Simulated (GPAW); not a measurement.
# Band structure of GaS

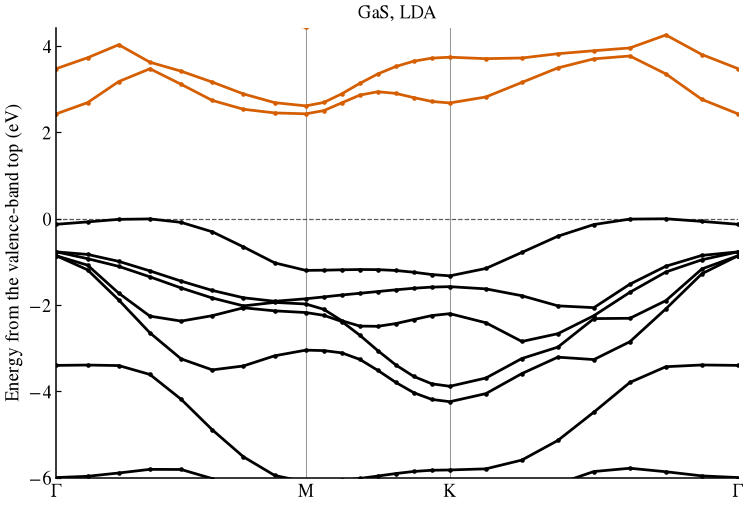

A single layer of GaS with a hexagonal cell, 4.7 Å from its lowest to its highest nuclei, a = 3.585 Å in the plane. These bands were taken from an LDA calculation by GPAW (a plane-wave cutoff of 450 eV). Dots are the computed points. Zero is the top of the valence band.

On the lines shown, the highest filled state is between Γ and K (about 25 % of the way from Γ), the lowest empty one at Γ and M. That makes an indirect gap of 2.43 eV. Vertical transitions start at 2.56 eV, at Γ. Another maximum, between Γ and M (about 38 % of the way from Γ), lies only 3 meV lower. Gaps from LDA tend to fall short of measured ones, often by a third or more.

| point | highest filled (eV) | lowest empty (eV) | difference (eV) |
| --- | --- | --- | --- |
| Γ | −0.13 | 2.43 | 2.56 |
| M | −1.20 | 2.43 | 3.63 |
| K | −1.32 | 2.68 | 4.01 |

Wall times in the study that this comes from, which may hold more runs than are used here (GPAW, LDA, GaS, 4 atoms, cutoff 450 eV), all on 4 MPI ranks of Arm Neoverse V2, shared host:

| run | k-mesh | wall time |
| --- | --- | --- |
| SCF | 12×12×1 | 8.4 s |
| bands | – | 9.6 s |

Each time is that of one step. Some steps read the files of earlier runs, which need not all be listed here.
